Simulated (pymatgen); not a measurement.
# X-ray and neutron powder patterns of Ca₂Bi

Ca₂Bi (space group I4/mmm, No. 139), a = 4.720 Å and c = 16.540 Å. The two patterns below are simulations from the same structure, for Cu Kα₁ radiation (1.5406 Å) and neutrons of 1.225 Å (without magnetic scattering). The axis Q = 4π sin θ/λ doesn’t depend on the wavelength, so lines of the same planes stand at the same place.

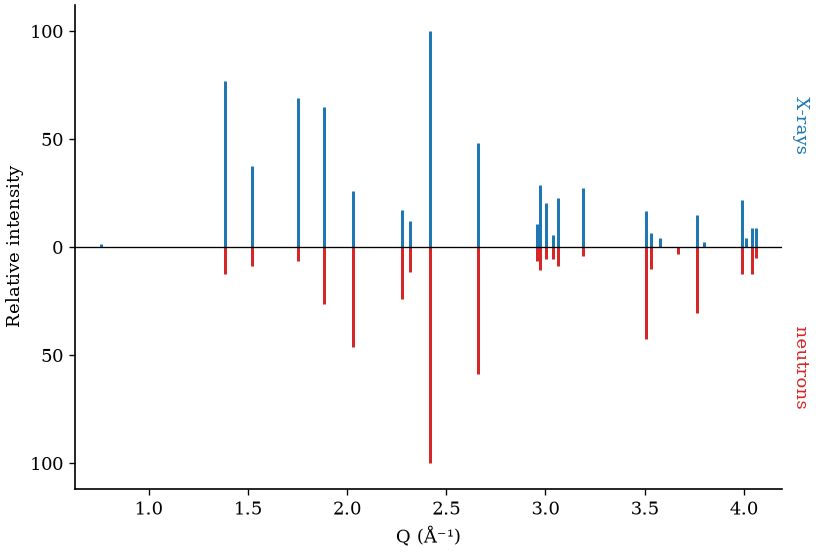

(114), at d = 2.597 Å, is the strongest line with both in the range shown. (206) goes from 17 % with X-rays to 42 % with neutrons. (101) goes from 77 % with X-rays to 12 % with neutrons. X-rays scatter from electrons, so Bi with 83 of them outweighs Ca with 20, and the atoms' scattering falls off towards high Q. Neutrons scatter from nuclei, without such a fall-off, and with scattering lengths that have nothing to do with the number of electrons: 8.5 fm for Bi and 4.7 fm for Ca. The X-ray pattern was computed with B factors of 0.9 to 1.6 Å², the neutron pattern with the atoms at rest. Both patterns are scaled to their strongest line in the range shown; lines under about 2 % are missing.

What the underlying runs cost (pymatgen, Ca2Bi), all on 1 thread of Arm Neoverse N1, shared host:

| run | wall time |
| --- | --- |
| X-ray powder pattern | 2.5 s |
| neutron powder pattern | 2.2 s |
